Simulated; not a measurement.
# RbCdF₃: crystal structure

RbCdF₃, cubic, space group Pm3̄m (No. 221), a = 4.411 Å. The picture shows the structure after relaxing cell and atoms with PBEsol.

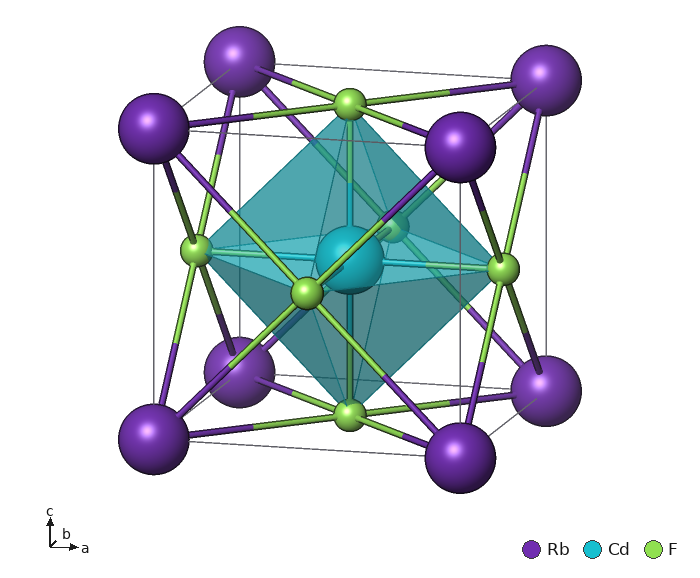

The Cd atoms sit inside the shaded polyhedra. The frame is the conventional cell.

Around each Rb lie twelve F, at the corners of a regular cuboctahedron, 3.12 Å away. Around each Cd lie six F, at the corners of a regular octahedron, 2.21 Å away. The RbF₁₂ cuboctahedra share faces and corners with one another. The CdF₆ octahedra share corners with one another. Each F is bound to two Cd and four Rb. Taken together, the bonds run through the whole crystal in three dimensions.

With 1 formula unit in a cell of 85.8 Å³ the density is 4.93 g/cm³. Whether RbCdF₃ takes this structure at room conditions isn't tested here.

Measured cost: 13 s on 1 thread of Arm Neoverse V1, shared host (cell relaxation, PBEsol, RbCdF3, 5 atoms, k-mesh 6×6×6, cutoff 420 eV).
